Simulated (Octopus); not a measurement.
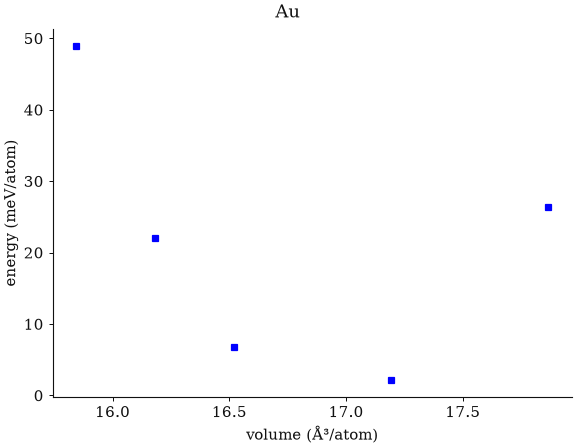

The plot gives the computed energy against volume for Au, space group Fm-3m (No. 225).

Cell as given: a = 2.878 Å, b = 2.878 Å, c = 2.878 Å, α = 60.00°, β = 60.00°, γ = 60.00°; 1 atom.

How it was computed, with Octopus 16.4: DFT on a real-space grid with pseudopotentials, no spin polarisation; energies at scaled volumes of the given cell, shape and fractions fixed, counted from the fit's minimum, third-order Birch-Murnaghan fit. Level: PBEsol.

```json
{"setting": "k mesh", "value": "11×11×11"}
{"setting": "occupations", "value": "Fermi–Dirac"}
{"setting": "smearing width", "value": "0.05 eV"}
{"setting": "potentials", "value": "pseudodojo_pbesol"}
{"setting": "program settings", "value": "grid points 21,21,21"}
```

The points at volume 16.85 Å³/atom and 17.53 Å³/atom are left out of the plot. What values does the calculation give there?

```tsv
volume (Å³/atom)	energy (meV/atom)
16.85	0.20
17.53	11.10
```

Note: spin-orbit coupling left out, heavy elements.

Run times: 8 timed runs behind this (PBEsol equation of state) needed 2.8 to 21 min of wall time each (median 3 min), on one thread of Arm Neoverse V1. The hosts were shared with other jobs, which can slow a run.
